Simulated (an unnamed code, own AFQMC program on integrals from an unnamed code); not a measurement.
# The carbon atom (triplet): AFQMC on the coupled-cluster ladder, cc-pVQZ, part 2 of 2

unnamed code, Gaussian basis, and an in-house AFQMC program on its integrals; all values are calculated; cc-pVQZ, frozen cores.

## Step 11: Full CI (quintet)

The input, in.yaml:

```yaml
crystal:
  periodic: [false, false, false]
  atoms:
    - {symbol: C, position_ang: [0.000000, 0.000000, 0.000000]}
basis:
  gaussian: {orbitals: cc-pVQZ}
magnetization: {spin_polarized: false, initial_magnetization: 4}
correlation: {method: fci, electrons: outside_noble_gas}
```

Started as:

```
$ dft run in.yaml --threads 1 --pin off --events-out ev --progress --plain --max-ram 24576MiB --backend cuda --devices 0, --max-vram 18GiB
```

Standard output:

```text
Functional definition: HF
  name "HF"
  cite "Fock, Z. Phys. 61, 126 (1930) doi:10.1007/BF01340294"
  parent pbe
  exchange = exact_x
  correlation = 0
562 factors; integrals over basis functions are off by at most 1.7e-8 eV
mean field evaluation 1: about -1021.1275 eV, gradient 1.3e1 eV
mean field evaluation 2: about -1021.1275 eV, gradient 1.3e1 eV
mean field evaluation 4: about -1023.1088 eV, gradient 3.8e-1 eV
mean field evaluation 8: about -1023.1126 eV, gradient 5.1e-5 eV
mean field -1023.11255006 eV, -37.5986927241 hartree, gradient 1.3e-6 eV, S^2 6.000000; 0 other end points of the search recorded, 0 dependent functions left out
mean field evaluation 16: about -1022.8993 eV, gradient 5.7e0 eV
1 core orbitals not correlated: weight in the atoms' cores, before any rotation towards them, 1.000 or more for the frozen orbitals, at most 0.000 for the correlated occupied ones
reference -1023.11255006 eV, -37.5986927241 hartree; 4, 0 occupied and 50, 54 virtual orbitals, 562 factors
state -1024.08644732 eV, -37.6344827883 hartree
Total energy: -1024.08644732 eV, -37.6344827883 hartree
```

It took 9 s on 1 × NVIDIA H100 80GB HBM3 with 1 thread of AMD EPYC 7R13 (Zen 3), shared host.

From the report: 39,842 determinants, symmetry Au.

## Step 12: CCSDT(Q) on UHF

The input, in.yaml:

```yaml
crystal:
  periodic: [false, false, false]
  atoms:
    - {symbol: C, position_ang: [0.000000, 0.000000, 0.000000]}
basis:
  gaussian: {orbitals: cc-pVQZ}
magnetization: {spin_polarized: true, initial_magnetization: 2}
correlation: {method: ccsdt_q, electrons: outside_noble_gas}
```

The command is unchanged.

Standard output, cut to the lines that bear on the results:

```text
Functional definition: HF
  name "HF"
  cite "Fock, Z. Phys. 61, 126 (1930) doi:10.1007/BF01340294"
  parent pbe
[...]
562 factors; integrals over basis functions are off by at most 1.7e-8 eV
[...]
mean field -1025.68715797 eV, -37.6933078197 hartree, gradient 1.3e-6 eV, S^2 2.010129; 4 other end points of the search recorded, 0 dependent functions left out
1 core orbitals not correlated: weight in the atoms' cores, before any rotation towards them, 1.000 or more for the frozen orbitals, at most 0.000 for the correlated occupied ones
reference -1025.68715797 eV, -37.6933078197 hartree; 3, 1 occupied and 51, 53 virtual orbitals, 562 factors
second order -1.96071963 eV of doubles, -0.00000000 eV of singles
cycle   1  -2.29120208 eV  change   -3.3e-1 eV  update   4.8e-2
[...]
cycle  11  -2.54962003 eV  change    1.2e-7 eV  update   1.5e-7
perturbative correction -0.00108902 eV, -0.0000400209 hartree
Total energy: -1028.23786702 eV, -37.7870446484 hartree
```

It took 4.8 s on 1 × NVIDIA H100 80GB HBM3 with 1 thread of AMD EPYC 7R13 (Zen 3), shared host.

From the report: ⟨S²⟩ of the determinant 2.010 (pure triplet: 2.00); correlation -2.5507 eV; T1 0.009; largest double amplitude 0.11.

## Step 13: Phaseless AFQMC, CISD trial on UHF

It reads the integrals that the CCSD(T) run on this determinant wrote.

Started as:

```
$ afqmc ham --method phaseless --trial cisd --walkers 4000 --populations 20 --least-time 60 --time-step 0.005 --steps-per-block 50 --equilibration-blocks 28 --max-blocks 4000 --target-error 7e-05 --factor-cut 1e-05 --start spin_pure --seed 3821 --release-times 0.24,0.5,1,1.5 --release-step 0.02 --release-every 3 --taylor-order 6
```

Standard output:

```text
orbitals 54  electrons 3 1  factors 324 of 324
reference energy -37.69330782 Eh
CCSD correlation -0.09087312 Eh in 7 cycles, weight of the determinant in the CISD state 0.9497
energy of the start -37.784139 Eh
 block  time / (1/Eh)  mean weight  energy / Eh
     1     0.250  1.0001  -37.784555
     2     0.500  1.0000  -37.785162
     3     0.750  0.9998  -37.785676
     4     1.000  0.9998  -37.786013
     5     1.250  0.9998  -37.786313
     6     1.500  1.0000  -37.786502
     7     1.750  1.0000  -37.786543
     8     2.000  1.0001  -37.786593
     9     2.250  1.0000  -37.786724
    10     2.500  1.0000  -37.786870
    11     2.750  1.0001  -37.786840
    12     3.000  1.0001  -37.786764
    13     3.250  1.0001  -37.786803
    14     3.500  0.9999  -37.786754
    15     3.750  0.9999  -37.786928
    16     4.000  1.0003  -37.786922
    17     4.250  1.0001  -37.786868
    18     4.500  1.0000  -37.786911
    19     4.750  1.0000  -37.786891
    20     5.000  1.0000  -37.786868
    21     5.250  1.0000  -37.786826
    22     5.500  0.9998  -37.786712
    23     5.750  0.9998  -37.786864
    24     6.000  1.0001  -37.786835
    25     6.250  1.0001  -37.786849
    26     6.500  0.9999  -37.786816
    27     6.750  1.0004  -37.787096
    28     7.000  0.9997  -37.786980
    29     7.250  1.0000  -37.786918
    30     7.500  0.9998  -37.786847
    31     7.750  1.0000  -37.786802
    32     8.000  0.9998  -37.786951
    33     8.250  1.0001  -37.786901
    34     8.500  0.9997  -37.786791
    35     8.750  1.0000  -37.786713
    36     9.000  0.9999  -37.787021
    37     9.250  1.0002  -37.786959
    38     9.500  0.9997  -37.786987
    39     9.750  1.0001  -37.786837
    40    10.000  0.9999  -37.786905
    41    10.250  1.0001  -37.786862
    42    10.500  1.0004  -37.786665
    43    10.750  0.9999  -37.786603
    44    11.000  1.0001  -37.786658
    45    11.250  0.9999  -37.786771
    46    11.500  1.0002  -37.786782
    47    11.750  0.9999  -37.786695
    48    12.000  1.0000  -37.786660
    49    12.250  1.0000  -37.787045
    50    12.500  1.0002  -37.787088
    51    12.750  0.9996  -37.787365
    52    13.000  1.0000  -37.786973
    53    13.250  0.9998  -37.787045
    54    13.500  0.9999  -37.787030
    55    13.750  1.0003  -37.786847
    56    14.000  0.9997  -37.786904
    57    14.250  0.9996  -37.786842
    58    14.500  1.0003  -37.786774
    59    14.750  1.0000  -37.786627
    60    15.000  0.9999  -37.786755
    61    15.250  1.0000  -37.786688
    62    15.500  0.9994  -37.786796
    63    15.750  0.9999  -37.786849
    64    16.000  1.0003  -37.786769
    65    16.250  0.9997  -37.786882
    66    16.500  0.9998  -37.786910
    67    16.750  0.9996  -37.786804
    68    17.000  1.0000  -37.786605
    69    17.250  1.0001  -37.786725
    70    17.500  0.9999  -37.786785
    71    17.750  1.0000  -37.786862
    72    18.000  1.0000  -37.786718
    73    18.250  1.0003  -37.786842
    74    18.500  1.0002  -37.786791
    75    18.750  1.0003  -37.786769
    76    19.000  1.0001  -37.786558
    77    19.250  1.0002  -37.786541
    78    19.500  1.0002  -37.786515
error from the spread of 20 populations
released: time / (1/Eh)  energy / Eh  error  mean overlap
  0.24  -37.786907  0.000026  0.9985
  0.50  -37.786914  0.000029  0.9984
  1.00  -37.786955  0.000027  0.9940
  1.50  -37.786971  0.000028  0.9908
energy -37.786821 +/- 0.000034 Eh
```

Hardware: 1 × NVIDIA H100 80GB HBM3 with 2 threads of AMD EPYC 7R13 (Zen 3), shared host.

Energy -1028.2318 ± 0.0009 eV. Caveats: constraint bias not in the error.

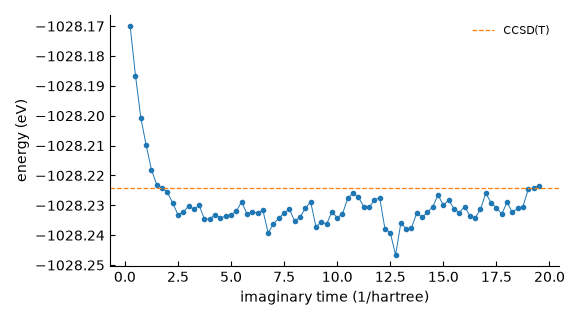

Block energies along the walk.

## Step 14: Phaseless AFQMC, single-determinant trial on UHF

It reads the integrals that the CCSD(T) run on this determinant wrote.

Started as:

```
$ afqmc ham --method phaseless --trial hf --walkers 4000 --populations 20 --least-time 40 --time-step 0.005 --steps-per-block 20 --equilibration-blocks 112 --max-blocks 4000 --target-error 0.00036 --factor-cut 1e-05 --start spin_pure --seed 4402 --taylor-order 6
```

Standard output:

```text
orbitals 54  electrons 3 1  factors 324 of 324
reference energy -37.69330782 Eh
CCSD correlation -0.09087312 Eh in 7 cycles, weight of the determinant in the CISD state 0.9497
energy of the start -37.693437 Eh
 block  time / (1/Eh)  mean weight  energy / Eh
     1     0.100  1.0004  -37.715995
     2     0.200  1.0005  -37.730132
     3     0.300  1.0004  -37.740654
     4     0.400  1.0004  -37.748020
     5     0.500  1.0004  -37.752906
     6     0.600  1.0003  -37.758213
     7     0.700  1.0002  -37.762953
     8     0.800  1.0003  -37.765962
     9     0.900  1.0004  -37.768114
    10     1.000  0.9999  -37.770824
    13     1.300  1.0001  -37.776000
    19     1.900  1.0001  -37.780584
    25     2.500  1.0001  -37.785088
    31     3.100  1.0000  -37.785923
    37     3.700  1.0000  -37.785897
    43     4.300  0.9999  -37.786788
    49     4.900  1.0002  -37.784554
    55     5.500  0.9998  -37.785812
    61     6.100  1.0000  -37.785457
    67     6.700  0.9999  -37.789338
    73     7.300  0.9997  -37.783916
    79     7.900  0.9999  -37.782942
    85     8.500  0.9998  -37.785015
    91     9.100  1.0002  -37.783619
    97     9.700  1.0000  -37.783069
   103    10.300  1.0000  -37.781227
   109    10.900  0.9999  -37.781482
   115    11.500  0.9999  -37.782839
   121    12.100  1.0001  -37.783305
   127    12.700  1.0000  -37.782214
   133    13.300  1.0001  -37.783089
   139    13.900  1.0002  -37.781841
   145    14.500  1.0001  -37.781615
   151    15.100  1.0000  -37.781265
   157    15.700  0.9997  -37.779959
   163    16.300  1.0000  -37.781502
   169    16.900  0.9995  -37.778925
   175    17.500  0.9999  -37.783429
   181    18.100  1.0004  -37.782333
   187    18.700  0.9999  -37.781265
   193    19.300  0.9998  -37.784072
   199    19.900  1.0003  -37.782965
   205    20.500  0.9999  -37.783606
   211    21.100  1.0003  -37.783641
   217    21.700  1.0002  -37.780981
   223    22.300  1.0003  -37.781512
   229    22.900  0.9997  -37.783290
   235    23.500  0.9999  -37.783363
   241    24.100  0.9995  -37.783740
   247    24.700  1.0001  -37.782967
   253    25.300  0.9999  -37.782664
   259    25.900  1.0000  -37.780249
   265    26.500  0.9998  -37.782653
   271    27.100  0.9999  -37.782484
error from the spread of 20 populations
energy -37.782241 +/- 0.000344 Eh
```

Hardware: 1 × NVIDIA H100 80GB HBM3 with 2 threads of AMD EPYC 7R13 (Zen 3), shared host.

Energy -1028.1071 ± 0.0094 eV. Caveats: constraint bias not in the error.

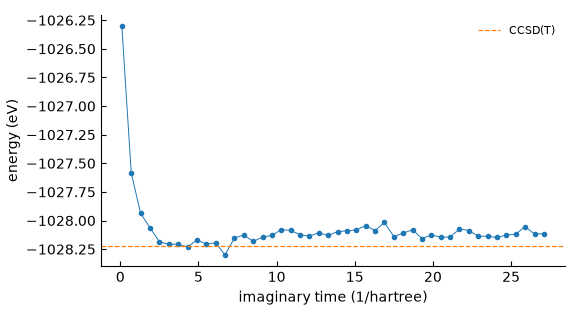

Block energies along the walk.

## Step 15: Free-projection AFQMC, CISD trial on UHF

It reads the integrals that the CCSD(T) run on this determinant wrote.

Started as:

```
$ afqmc ham --method free --trial cisd --walkers 4000 --time-step 0.03 --max-blocks 4000 --target-error 0.00014 --factor-cut 1e-05 --seed 9022 --times 0,0.3,0.6,1.2,1.8,2.4,3.6,4.8,6 --taylor-order 8
```

Standard output:

```text
orbitals 54  electrons 3 1  factors 324 of 324
reference energy -37.69330782 Eh
CCSD correlation -0.09087312 Eh in 7 cycles, weight of the determinant in the CISD state 0.9497
repeat  energy at the last time / Eh  error
    10  -37.787141  0.000088
    20  -37.787103  0.000050
    30  -37.787067  0.000041
time / (1/Eh)  energy / Eh  error  mean overlap
  0.00  -37.784182  0.000001  1.0529
  0.30  -37.786154  0.000007  1.0499
  0.60  -37.786645  0.000010  1.0500
  1.20  -37.786960  0.000013  1.0455
  1.80  -37.787024  0.000015  1.0428
  2.40  -37.787044  0.000011  1.0422
  3.60  -37.787018  0.000019  1.0391
  4.80  -37.787074  0.000025  1.0339
  6.00  -37.787060  0.000040  1.0286
energy -37.787060 +/- 0.000040 Eh
```

Energy -1028.2383 ± 0.0011 eV. Caveats: remainder of the start not in the error.

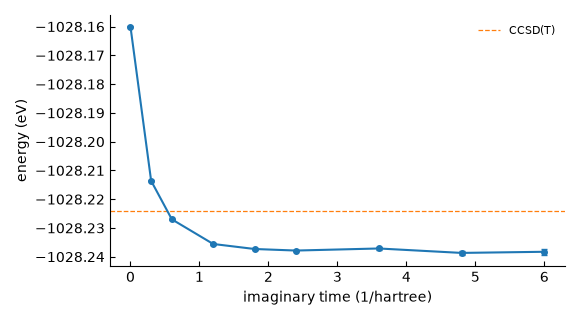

Energy against projection time, with error bars.

## Step 16: AFQMC on the ladder

The full CI on restricted orbitals is not used as the yardstick for these unrestricted rows.

On the UHF determinant, counted from CCSDT(Q) (a yardstick, not exact):

| level | energy (eV) | from CCSDT(Q) (meV) | statistical error (meV) |
| --- | --- | --- | --- |
| HF | -1025.6872 | +2550.7 |  |
| MP2 | -1027.6479 | +590.0 |  |
| CCSD | -1028.1599 | +77.9 |  |
| CCSD(T) | -1028.2241 | +13.7 |  |
| CCSDT(Q) | -1028.2379 | 0.0 |  |
| Phaseless AFQMC, CISD trial, step 0.005, 4000 walkers | -1028.2318 | +6.1 | 0.9 |
| Phaseless AFQMC, single-determinant trial, step 0.005, 4000 walkers | -1028.1071 | +130.7 | 9.4 |
| Free-projection AFQMC, CISD trial, step 0.03, 4000 walkers | -1028.2383 | -0.4 | 1.1 |

The functionals' totals stand on their own zeros and serve differences with other points: PBE -1028.513 eV; r2SCAN -1029.519 eV; PBE0 -1028.765 eV; B3LYP -1030.239 eV; wB97M-V -1029.884 eV; B2PLYP -1029.399 eV.

## Step 17: Outcome

What follows sums up all 2 parts.

```
                                                      quantity             value
                                  CCSD(T) on UHF from CCSDT(Q)         +13.7 meV
              Phaseless AFQMC, CISD trial on UHF from CCSDT(Q)    +6.1 ± 0.9 meV
Phaseless AFQMC, single-determinant trial on UHF from CCSDT(Q)  +130.7 ± 9.4 meV
        Free-projection AFQMC, CISD trial on UHF from CCSDT(Q)    -0.4 ± 1.1 meV
```

On UHF the phaseless walk with the CISD trial lies +6.1 meV from CCSDT(Q), 7 times its error bar. A single-determinant trial moves the result by +124.6 meV. Free projection has no constraint; at the last time it gives -0.4 ± 1.1 meV, and from a start that isn't spin pure other spins can mix in. Error bars are statistical and leave out the constraint, the time step and what remains of the start.
